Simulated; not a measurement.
# SiC (P6_3mc): H_i (antibonding, by C), q = 0

Aim: the structure, spin and electronic states of H_i (antibonding, by C) in SiC (P6_3mc) with charge 0. The model is a cell of 108 host atoms with 1 H put in.

Method: plane-wave PAW DFT, r2SCAN; relaxation and single points of a defect supercell.

## Step 1: Starting point

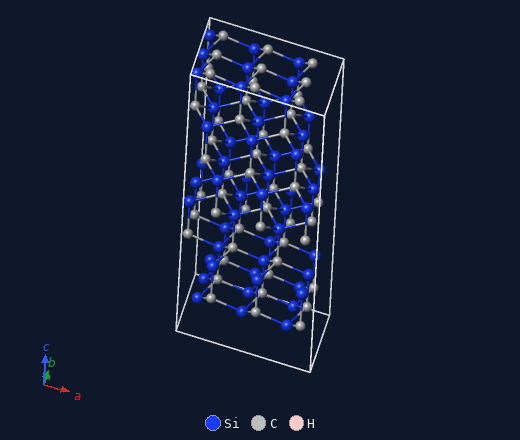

The starting structure, seen slightly off an axis (silicon blue, carbon light grey, hydrogen pink). H lies hidden behind other atoms in this view.

The cell holds 109 atoms: 54 Si, 54 C and 1 H. Its edges and angles: a = 9.097 Å, b = 9.097 Å, c = 14.881 Å, α = 90.0°, β = 90.0°, γ = 120.0°. It derives from SiC (space group P6_3mc). Nearest the centre at fractional (0.491, 0.509, 0.566): H109 at 0.00 Å, C59 at 1.08 Å, Si51 at 1.81 Å, Si101 at 1.81 Å, Si53 at 1.81 Å, C57 at 2.24 Å, C71 at 2.24 Å, C23 at 2.24 Å.

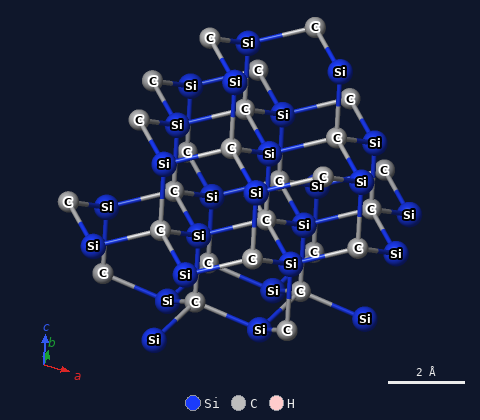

The atoms within 5 Å of the centre. H lies hidden behind other atoms in this view.

Screening for the image-charge correction: ε∞ = (7.09, 7.09, 7.35), ε0 = (10.43, 10.43, 10.95), computed on the host (DFPT, PBEsol, on the r2SCAN cell), and a cell off the functional's own equilibrium shifts the ionic part.

The relaxed host is scaled by −1.5 % along all axes; the dielectric constants are those of the unstrained host.

The cell's shortest repeat is 9.1 Å.

The run is spin-polarised, with the moment locked to 1 μB.

## Step 2: Relaxing the atoms, r2SCAN

Random displacements of about 0.05 Å break the site symmetry at the start, so that the relaxation can reach a distorted minimum if there is one. Forces are taken at one point at (¼, ¼, ¼). The electron count is odd, so at least one spin is unpaired; this run locks the moment at 1 μB.

Input file q0_M1.relax/input.yaml:

```yaml
crystal:
  lattice:
    - [9.097455, 0.0, 0.0]
    - [-4.5487275, 7.87862714, 0.0]
    - [0.0, 0.0, 14.88124644]
  atoms:
    - { symbol: Si, position: [0.11111111, 0.22222222, 0.8329854] }
    - { symbol: Si, position: [0.22222222, 0.11111111, 0.3329854] }
    - { symbol: Si, position: [0.22222222, 0.11111111, 0.66650102] }
[... 1 atom line left out ...]
    - { symbol: Si, position: [0.0, 0.0, 0.49972248] }
[... 3 atom lines left out ...]
    - { symbol: C, position: [0.11111111, 0.22222222, 0.70799668] }
[... 1 atom line left out ...]
    - { symbol: C, position: [0.22222222, 0.11111111, 0.54152848] }
[... 2 atom lines left out ...]
    - { symbol: Si, position: [0.22222222, 0.44444444, 0.3329854] }
    - { symbol: Si, position: [0.22222222, 0.44444444, 0.66650102] }
[... 1 atom line left out ...]
    - { symbol: Si, position: [0.0, 0.33333333, 0.49972248] }
[... 3 atom lines left out ...]
    - { symbol: C, position: [0.11111111, 0.55555556, 0.70799668] }
[... 1 atom line left out ...]
    - { symbol: C, position: [0.22222222, 0.44444444, 0.54152848] }
[... 3 atom lines left out ...]
    - { symbol: Si, position: [0.22222222, 0.77777778, 0.66650102] }
[... 1 atom line left out ...]
    - { symbol: Si, position: [0.0, 0.66666667, 0.49972248] }
[... 5 atom lines left out ...]
    - { symbol: C, position: [0.22222222, 0.77777778, 0.54152848] }
[... 1 atom line left out ...]
    - { symbol: Si, position: [0.44444444, 0.22222222, 0.8329854] }
[... 1 atom line left out ...]
    - { symbol: Si, position: [0.55555556, 0.11111111, 0.66650102] }
[... 1 atom line left out ...]
    - { symbol: Si, position: [0.33333333, 0.0, 0.49972248] }
[... 3 atom lines left out ...]
    - { symbol: C, position: [0.44444444, 0.22222222, 0.70799668] }
[... 1 atom line left out ...]
    - { symbol: C, position: [0.55555556, 0.11111111, 0.54152848] }
[... 1 atom line left out ...]
    - { symbol: Si, position: [0.44444444, 0.55555556, 0.8329854] }
    - { symbol: Si, position: [0.55555556, 0.44444444, 0.3329854] }
    - { symbol: Si, position: [0.55555556, 0.44444444, 0.66650102] }
[... 1 atom line left out ...]
    - { symbol: Si, position: [0.33333333, 0.33333333, 0.49972248] }
[... 2 atom lines left out ...]
    - { symbol: C, position: [0.33333333, 0.33333333, 0.37436694] }
    - { symbol: C, position: [0.44444444, 0.55555556, 0.70799668] }
[... 1 atom line left out ...]
    - { symbol: C, position: [0.55555556, 0.44444444, 0.54152848] }
[... 2 atom lines left out ...]
    - { symbol: Si, position: [0.55555556, 0.77777778, 0.3329854] }
    - { symbol: Si, position: [0.55555556, 0.77777778, 0.66650102] }
[... 1 atom line left out ...]
    - { symbol: Si, position: [0.33333333, 0.66666667, 0.49972248] }
[... 2 atom lines left out ...]
    - { symbol: C, position: [0.33333333, 0.66666667, 0.37436694] }
    - { symbol: C, position: [0.44444444, 0.88888889, 0.70799668] }
[... 1 atom line left out ...]
    - { symbol: C, position: [0.55555556, 0.77777778, 0.54152848] }
[... 5 atom lines left out ...]
    - { symbol: Si, position: [0.66666667, 0.0, 0.49972248] }
[... 7 atom lines left out ...]
    - { symbol: Si, position: [0.77777778, 0.55555556, 0.8329854] }
[... 1 atom line left out ...]
    - { symbol: Si, position: [0.88888889, 0.44444444, 0.66650102] }
[... 1 atom line left out ...]
    - { symbol: Si, position: [0.66666667, 0.33333333, 0.49972248] }
[... 2 atom lines left out ...]
    - { symbol: C, position: [0.66666667, 0.33333333, 0.37436694] }
    - { symbol: C, position: [0.77777778, 0.55555556, 0.70799668] }
[... 1 atom line left out ...]
    - { symbol: C, position: [0.88888889, 0.44444444, 0.54152848] }
[... 2 atom lines left out ...]
    - { symbol: Si, position: [0.88888889, 0.77777778, 0.3329854] }
    - { symbol: Si, position: [0.88888889, 0.77777778, 0.66650102] }
[... 1 atom line left out ...]
    - { symbol: Si, position: [0.66666667, 0.66666667, 0.49972248] }
[... 2 atom lines left out ...]
    - { symbol: C, position: [0.66666667, 0.66666667, 0.37436694] }
    - { symbol: C, position: [0.77777778, 0.88888889, 0.70799668] }
[... 1 atom line left out ...]
    - { symbol: C, position: [0.88888889, 0.77777778, 0.54152848] }
[... 1 atom line left out ...]
    - { symbol: H, position: [0.490717, 0.509283, 0.565909] }
  host:
    repeats: [3, 3, 1]
    atoms:
      - { symbol: Si, position: [0.33333333, 0.66666667, 0.8329854] }
      - { symbol: Si, position: [0.66666667, 0.33333333, 0.3329854] }
      # ... 10 more atoms of the perfect host
basis:
  ecutwfc: 500
  xc_grid: 2
hamiltonian:
  xc: r2scan
  pseudopotentials: { kind: paw, paw: { folder: soft_1 } }
kpoints:
  mp_grid: { grid: [1, 1, 1], shift: [0.25, 0.25, 0.25] }
magnetization:
  spin_polarized: true
  initial_magnetization: 1
  spin_locking: { lock_magnetization: hard }
scf:
  occupations: { method: fixed }
  max_iter: 60
output:
  forces: true
  charged_corrections:
    epsilon: [7.09, 7.09, 7.35]
    static_epsilon: [10.43, 10.43, 10.95]
    defect_position: [0.490717, 0.509283, 0.565909]
relax:
  f_tol: 0.02
  max_steps: 80
  random_displacement: { amplitude: 0.05, seed: 5324 }
checkpoint:
  write: "../q0_M1.relax.run"
  compress: false
  write_wavefunctions: true
  write_every: 100000
```

Launch:

```bash
> dft run input.yaml --threads 4 --pin off --max-ram 15073MiB --backend cpu --events-out ev --progress --plain --runs-dir out
```

Numbers of over 12 decimals in the logs are rounded to 6 here.

What it wrote:

```text
[... repeated set-up lines and file paths are left out, and long positions are rounded to six places ...]
Warning: This run holds its total moment fixed (magnetization.spin_locking.lock_magnetization: hard) and mixes its density by anderson or broyden (scf.mixing.algorithm, typed or taken by auto). [...]
Engine: dft, aarch64-unknown-linux-gnu
Pseudopotentials: kind: paw
Pseudopotential: Si, paw, valence charge 4, recommended cutoff 500 eV (meta_gga), soft_1/Si.paw
Pseudopotential: C, paw, valence charge 4, recommended cutoff 500 eV (meta_gga), soft_1/C.paw
Pseudopotential: H, paw, valence charge 1, recommended cutoff 500 eV (meta_gga), soft_1/H.paw
Functional definition: r2SCAN
  parameter k0 = 0.174
  parameter k1 = 0.065
  parameter a1 = 4.9479
  exchange = r2scan_x(k0 = k0, k1 = k1, a1 = a1)
  correlation = r2scan_c
Crystal: 109 atoms, lattice volume = 1066.620 Å³
Basis set: ecut = 500 eV, 27187 PW (Γ), exchange–correlation on 144×144×240 points (8 copies of the dense FFT grid, shifted against one another)
Bands: 326, of which v1, the nominal top of the filled ones, is band 217 counted from 1 (216 counted from 0)
Symmetry: 1 space group operations
k-points: 1
Non-local potential: Si, projectors of the file, l = 0: 2, l = 1: 2, l = 2: 1
Non-local potential: C, projectors of the file, l = 0: 2, l = 1: 2, l = 2: 1
Non-local potential: H, projectors of the file, l = 0: 2, l = 1: 1
PAW form: soft (Blöchl's): semilocal exchange-correlation on the pseudo side does not see the compensation charge
PAW frozen core: Si, regenerated for the run's functional (the file was generated under x = pbe(κ = 0.804, μ = 0.219515), c = pbe(β = 0.066725))
PAW frozen core: C, regenerated for the run's functional (the file was generated under x = pbe(κ = 0.804, μ = 0.219515), c = pbe(β = 0.066725))
PAW one-centre angular grid: Si, 302 points (default); XC on 160 Gauss nodes
PAW one-centre angular grid: C, 302 points (default); XC on 219 of its mesh's 2255 points in the sphere
PAW one-centre angular grid: H, 302 points (default); XC on 160 Gauss nodes
Initial density: superposition of atomic densities (chi_scale 0.1, normalization cell)
Starting moments: Σ|m| = 1 μB on 109 of 109 sites
Initial wavefunctions: pseudopotential atomic-orbital guess
Functional: x = r2scan, c = r2scan; τ floored in thin density (d = 2e-4 eV/Å³)
SCF iter   1: F=—  HF=-48220.664952 eV  |F-HF|=—  |Δ(HF+E_count)|=         —  Δρ=7.67e-2 (↑7.62e-2 ↓7.67e-2)  dr2=3.02e2  dr2_τ=8.27e0  dr2_m=4.38e-3  M=1.000 μB ∫|m|=1.001 μB  β_m=1.20  ethr=3.10e-3  ⟨swp⟩=5.0  Hψ=2226  notcnv=0  defer=210
preconditioner: auto → Resta (q_TF=auto, 2.348 Å⁻¹)  ε∞=3.8  [insulator: Δε(μ)=0.106 eV  Ē_g=14.231 eV  n_scr=244 (ndim 8)  ℏωp=23.7 eV  f_vac=0.000  ε∞_Penn≈3.8]
spin=Collinear: Resta preconditioning applied to the charge; magnetization (m = ρ↑ − ρ↓) channel mixes plain (no charge-response kernel on spin).
SCF iter   2: F=—  HF=-48160.832330 eV  |F-HF|=—  |Δ(HF+E_count)|=    5.98e1  Δρ=4.47e-2 (↑4.46e-2 ↓4.47e-2)  dr2=9.98e1  dr2_τ=4.20e-1  dr2_m=4.20e-4  M=1.000 μB ∫|m|=1.101 μB  β_m=1.20  ethr=3.10e-3  ⟨swp⟩=3.0  Hψ=1115  notcnv=0  defer=214  κ⁻¹=1.0e0(r=1)
SCF iter   3: F=—  HF=-48141.178114 eV  |F-HF|=—  |Δ(HF+E_count)|=    1.97e1  Δρ=1.63e-2 (↑1.63e-2 ↓1.63e-2)  dr2=7.86e0  dr2_τ=3.72e-2  dr2_m=1.73e-4  M=1.000 μB ∫|m|=1.186 μB  β_m=1.20  ethr=3.10e-3  ⟨swp⟩=3.0  Hψ=1002  notcnv=0  defer=214  κ⁻¹=6.3e-2(r=2)
SCF iter   4: F=—  HF=-48141.940239 eV  |F-HF|=—  |Δ(HF+E_count)|=   7.62e-1  Δρ=1.07e-2 (↑1.07e-2 ↓1.07e-2)  dr2=2.71e0  dr2_τ=1.56e-2  dr2_m=4.80e-5  M=1.000 μB ∫|m|=1.171 μB  β_m=1.20  ethr=1.82e-3  ⟨swp⟩=3.0  Hψ=1012  notcnv=0  defer=215  κ⁻¹=3.1e-3(r=3)
SCF iter   5: F=—  HF=-48142.428880 eV  |F-HF|=—  |Δ(HF+E_count)|=   4.89e-1  Δρ=1.23e-3 (↑1.23e-3 ↓1.20e-3)  dr2=5.47e-2  dr2_τ=8.91e-4  dr2_m=1.13e-4  M=1.000 μB ∫|m|=1.142 μB  β_m=1.20  ethr=6.25e-4  ⟨swp⟩=3.0  Hψ=880  notcnv=0  defer=214  κ⁻¹=7.2e-5(r=4)
SCF iter   6: F=—  HF=-48142.429489 eV  |F-HF|=—  |Δ(HF+E_count)|=   6.09e-4  Δρ=6.76e-4 (↑6.50e-4 ↓6.76e-4)  dr2=1.39e-2  dr2_τ=1.05e-4  dr2_m=3.57e-5  M=1.000 μB ∫|m|=1.149 μB  β_m=1.20  ethr=1.26e-5  ⟨swp⟩=3.0  Hψ=883  notcnv=0  defer=215  κ⁻¹=4.3e-5(r=5)
SCF iter   7: F=—  HF=-48142.431176 eV  |F-HF|=—  |Δ(HF+E_count)|=   1.69e-3  Δρ=4.29e-4 (↑4.28e-4 ↓4.29e-4)  dr2=4.44e-3  dr2_τ=2.77e-5  dr2_m=3.08e-6  M=1.000 μB ∫|m|=1.149 μB  β_m=1.20  ethr=3.20e-6  ⟨swp⟩=3.0  Hψ=880  notcnv=0  defer=215  κ⁻¹=7.7e-6(r=6)
SCF iter   8: F=—  HF=-48142.432223 eV  |F-HF|=—  |Δ(HF+E_count)|=   1.05e-3  Δρ=1.45e-4 (↑1.35e-4 ↓1.45e-4)  dr2=5.87e-4  dr2_τ=3.27e-6  dr2_m=7.92e-6  M=1.000 μB ∫|m|=1.147 μB  β_m=1.20  ethr=1.03e-6  ⟨swp⟩=3.0  Hψ=1089  notcnv=0  defer=215  κ⁻¹=1.5e-6(r=7)
SCF iter   9: F=—  HF=-48142.432482 eV  |F-HF|=—  |Δ(HF+E_count)|=   2.59e-4  Δρ=5.03e-5 (↑5.03e-5 ↓4.94e-5)  dr2=9.73e-5  dr2_τ=6.38e-7  dr2_m=6.14e-7  M=1.000 μB ∫|m|=1.147 μB  β_m=1.20  ethr=1.35e-7  ⟨swp⟩=2.5  Hψ=822  notcnv=0  defer=215  κ⁻¹=5.4e-7(r=8)
[...]
relax step  16: F+E_penalty+E_count = -48146.85723400 eV  Δ(F+E_penalty+E_count) = +4.217e-5 eV  max|allowed force component| = 3.037e-2 eV/Å  Δτ_max = 0.0211 Å  (7 SCF iters, rejected (line search))
relax step  17: F+E_penalty+E_count = -48146.85727625 eV  Δ(F+E_penalty+E_count) = -7.838e-8 eV  max|allowed force component| = 2.682e-2 eV/Å  Δτ_max = 0.0000 Å  (7 SCF iters, accepted)
relax step  18: F+E_penalty+E_count = -48146.85722820 eV  Δ(F+E_penalty+E_count) = +4.805e-5 eV  max|allowed force component| = 3.015e-2 eV/Å  Δτ_max = 0.0210 Å  (7 SCF iters, rejected (line search))
[...]
relax step  19: F+E_penalty+E_count = -48146.85758093 eV  Δ(F+E_penalty+E_count) = -3.047e-4 eV  max|allowed force component| = 1.502e-2 eV/Å  Δτ_max = 0.0102 Å  (6 SCF iters, accepted)
NSCF: frozen V_eff on 1 k-points
the band table was solved once a step of the walk had ended and its energy, with any forces and stress, was formed, with the checks that follow a solve (3480 applications of the Hamiltonian). They found nothing against the state; [...]
iter 1 solved again at ethr=1.33e-11 eV; its pass at ethr=3.10e-3 eV (dr2=5.75e-8 eV) is discarded
SCF iter   1: F=—  HF=-48146.857581 eV  |F-HF|=—  |Δ(HF+E_count)|=         —  Δρ=1.53e-6 (↑1.51e-6 ↓1.53e-6)  dr2=5.74e-8  dr2_τ=5.89e-10  dr2_m=1.36e-10  M=1.000 μB ∫|m|=1.160 μB  β_m=1.20  ethr=1.33e-11  ⟨swp⟩=1.0  Hψ=1810  notcnv=0
SCF iter   2: F=-48146.857581 eV  HF=-48146.857581 eV  |F-HF|=1.85e-8  |Δ(HF+E_count)|=   1.52e-8  Δρ=1.13e-6 (↑1.13e-6 ↓1.13e-6)  dr2=3.06e-8  dr2_τ=2.72e-10  dr2_m=4.20e-12  M=1.000 μB ∫|m|=1.160 μB  ethr=1.33e-11  ⟨swp⟩=3.0  Hψ=1202  notcnv=0
SCF 20 converged in 2 iterations: F = -48146.857581 eV  dr2 = 3.06e-8
NSCF: frozen V_eff on 1 k-points
the band table was solved once a step of the walk had ended and its energy, with any forces and stress, was formed, with the checks that follow a solve (2101 applications of the Hamiltonian). They found nothing against the state; [...]
SCF converged after 2 iterations
Stability not checked: this state was not tested for a lower state beside it, because the mixer in use, unlike msr1, does not test its closes by its own steps (another_mixer; see scf.mixing.algorithm and scf.lower_state_search)
Magnetization: 1.0000 μB (217.0000 up, 216.0000 down)
Absolute magnetization: 1.1639 μB (∫|ρ↑−ρ↓|, with the PAW one-centre terms)
Spin contamination: 0.0015 ħ² per cell (⟨S²⟩ above its minimum at these occupations)
Per-site moments (μB) at R_I (Å): [(0.00173822, 0.764890), (0.00141853, 0.763096), (0.00510066, 0.763122), [... 106 left out ...]
Free energy (F): -48146.857581 eV
Harris-Foulkes:  -48146.857581 eV  (|F-HF|=1.85e-8)
Internal energy: -48146.857581 eV  (E = F + TS)
E sigma→0 (E₀):  -48146.857581 eV
Fermi energy:    12.621286 (↑ 12.621286, ↓ 9.714561) eV
--- Per-component energies (eV) ---
  E_band       = 1568.553053
  E_kinetic    = 7367.460067
  E_local      = -4982.831257  (includes V_loc(G=0)·N_el)
  E_nonlocal   = 2407.671000
  E_hartree    = 1718.628639
  E_xc         = -5536.122798
  E_vxc        = -6443.008736  (∫ρ·V_xc dr)
  E_paw        = -33486.189816  (= ΣΔE_a)
  E_vpaw       = -517.392334  (= ΣTr[D̂ρ^β])
  E_aug_tail   = 0.000681  (compensation charges beyond the density's cutoff)
  E_vtau       = 299.396325  (kinetic-family band-sum trace: ∫τ·v_τ [+ j·A + Jᵃ·Aᵃ] dr)
  E_ewald      = -15630.008920
  E_core_change = -5.465177  (= ΣΔE_core)
  E_smearing   = -0.000000  (= −TS)
  E_closure    = -0.000000  (closes the sum)
  Σ components = -48146.857581   (vs F -48146.857581, Δ=0.00e0)
--- Forces (eV/Å), atoms counted from 1 ---
  atom   1  Si    -0.00042648    -0.00069780    -0.00047825
  atom   2  Si     0.00015175    -0.00058610    -0.00038838
  [... 12 atoms left out ...]
  atom  15  Si     0.00397549     0.00148355     0.00074624
  [... 7 atoms left out ...]
  atom  23  C      0.00004167    -0.00038091    -0.00012559
  [... 27 atoms left out ...]
  atom  51  Si    -0.00292168     0.00318431     0.01498604
  [... 1 atom left out ...]
  atom  53  Si     0.00201381     0.00100295    -0.00037390
  [... 3 atoms left out ...]
  atom  57  C     -0.00098907    -0.00042623     0.00004533
  [... 1 atom left out ...]
  atom  59  C     -0.00561083    -0.00044428    -0.00933751
  [... 3 atoms left out ...]
  atom  63  Si     0.00028548     0.00038368     0.00267035
  [... 7 atoms left out ...]
  atom  71  C      0.00155583     0.00159128    -0.00085883
  [... 29 atoms left out ...]
  atom 101  Si    -0.00052318    -0.00206559     0.00160252
  [... 7 atoms left out ...]
  atom 109  H      0.00583610    -0.00547380    -0.00160994
  max |Σ_I F_I| component: 2.68e-3 eV/Å
--- Band table (eV) ---
  k-point 0 ↑: bands = ["-6.4648", "-6.0344", "-5.8432", "-5.6898", [... 318 left out ...] "19.0566", "19.0787", "19.1146", "19.1336"]
  k-point 0 ↓: bands = ["-6.4371", "-6.0214", "-5.8242", "-5.6740", [... 318 left out ...] "19.0758", "19.0951", "19.1382", "19.1545"]
--- Relaxed structure (19 steps of the walk, 16 accepted, 0 SCFs on fresh bases) ---
  F+E_penalty+E_count = -48146.85758093 eV   max|allowed force component| = 1.502e-2 eV/Å
  atoms:
    - { symbol: Si, position: [0.112319, 0.220655, 0.832438] }
    - { symbol: Si, position: [0.220305, 0.111590, 0.331041] }
    [... 12 atoms left out ...]
    - { symbol: Si, position: [0.221693, 0.443056, 0.665919] }
    [... 7 atoms left out ...]
    - { symbol: C, position: [0.221509, 0.444595, 0.540637] }
    [... 27 atoms left out ...]
    - { symbol: Si, position: [0.560907, 0.439140, 0.679010] }
    [... 1 atom left out ...]
    - { symbol: Si, position: [0.323227, 0.328237, 0.494681] }
    [... 3 atoms left out ...]
    - { symbol: C, position: [0.446310, 0.553807, 0.707302] }
    [... 1 atom left out ...]
    - { symbol: C, position: [0.551423, 0.449053, 0.538126] }
    [... 3 atoms left out ...]
    - { symbol: Si, position: [0.557195, 0.778563, 0.665938] }
    [... 7 atoms left out ...]
    - { symbol: C, position: [0.555797, 0.778828, 0.540622] }
    [... 29 atoms left out ...]
    - { symbol: Si, position: [0.672363, 0.677338, 0.494560] }
    [... 7 atoms left out ...]
    - { symbol: H, position: [0.497477, 0.504781, 0.584404] }
```

Run time: 15 min. Hardware: 4 threads of Arm Neoverse V2, shared host; peak memory 5 GiB.

Relaxation path:

```tsv
step	energy less that of the first step (eV)	largest force component (eV/Å)
1	0.0000	3.2946
2	-3.2925	1.4162
3	-4.3798	0.2517
4	-4.3958	0.1424
5	-4.3995	0.0501
6	-4.3998	0.0381
7	-4.4002	0.0327
8	-4.4015	0.0830
9	-4.3904	0.5377
10	-4.4046	0.1760
11	-4.4095	0.3509
12	-4.4135	0.1976
13	-4.4200	0.0934
14	-4.4233	0.0843
15	-4.4248	0.0268
16	-4.4247	0.0304
17	-4.4248	0.0268
18	-4.4247	0.0302
19	-4.4251	0.0150
```

Relaxation steps 9, 16, 18 were tried and not accepted.

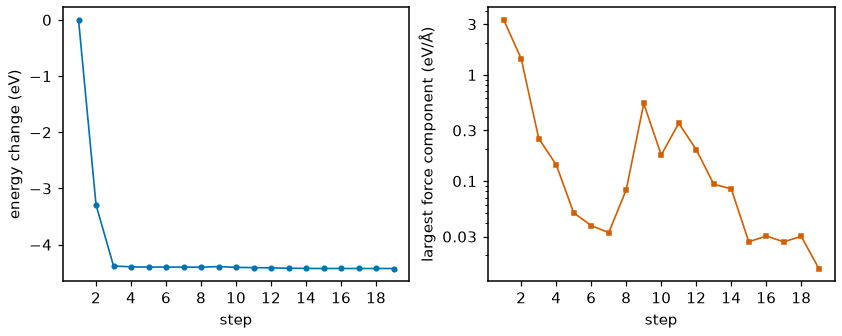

Energy and largest force along the relaxation.

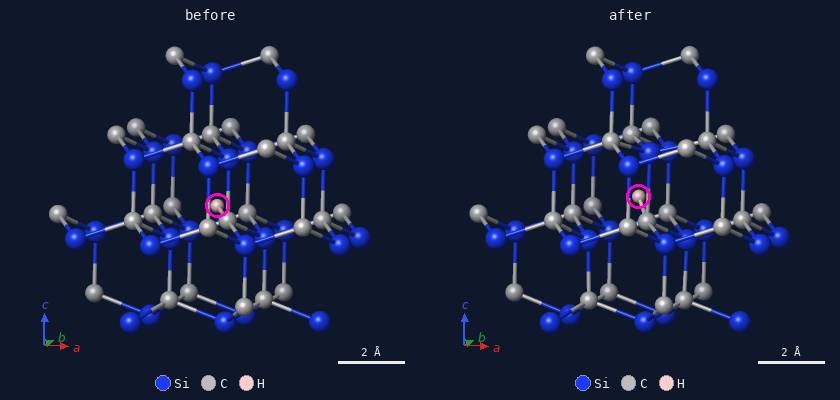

Before and after: the atoms that start within 5 Å of the centre. H109, which moves most, is ringed if it is among them.

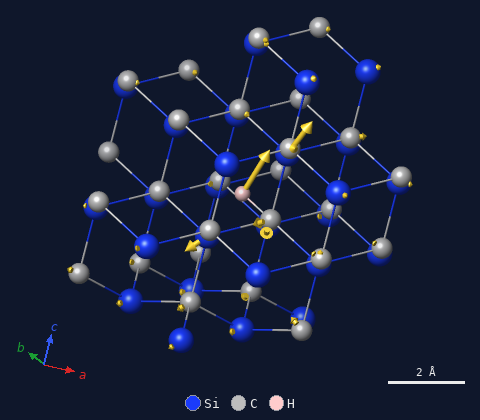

Displacements in the relaxation from the typed sites near the centre, exaggerated, the mean shift taken out; the longest in the cell stands for 0.29 Å.

The atoms that moved most (Å, from the sites as typed, ahead of the random displacement, the mean shift of all atoms taken out):

```tsv
atom	dx	dy	dz	length
H109	0.081	-0.037	0.280	0.294
Si51	0.072	-0.043	0.191	0.209
Si101	0.003	0.083	-0.072	0.110
Si53	-0.069	-0.042	-0.070	0.107
C59	-0.059	0.035	-0.046	0.082
C92	-0.041	0.026	0.027	0.056
C104	-0.020	0.027	-0.037	0.050
C56	-0.031	0.007	-0.036	0.048
```

The largest force component ends at 0.0150 eV/Å, within the tolerance of 0.02 eV/Å. The energy fell by 4.43 eV, counted from the randomly displaced start.

Neighbours of H109 at the end:

```tsv
atom	distance (Å)
C59	1.105
Si51	1.737
C57	1.992
Si101	2.070
Si53	2.081
C71	2.366
C23	2.377
Si63	2.573
Si15	2.583
```

[end of part 1 of 2]

[Logs are printed without paths, hosts, clocks, repeated set-up lines and the standing remarks that a program may print on its own settings, such as how far it seeks lower states.]

[Hosts, paths, dates, database ids (printed as entryN), source tags and the programs' standing remarks are cut or masked in the printed files.]

[A defect's name tells the site on which it was built; relaxed atoms can leave that site.]

[For some hosts the program warned that the k-mesh of the response run may be too coarse for force constants and the static dielectric constant; such warnings are not shown here.]
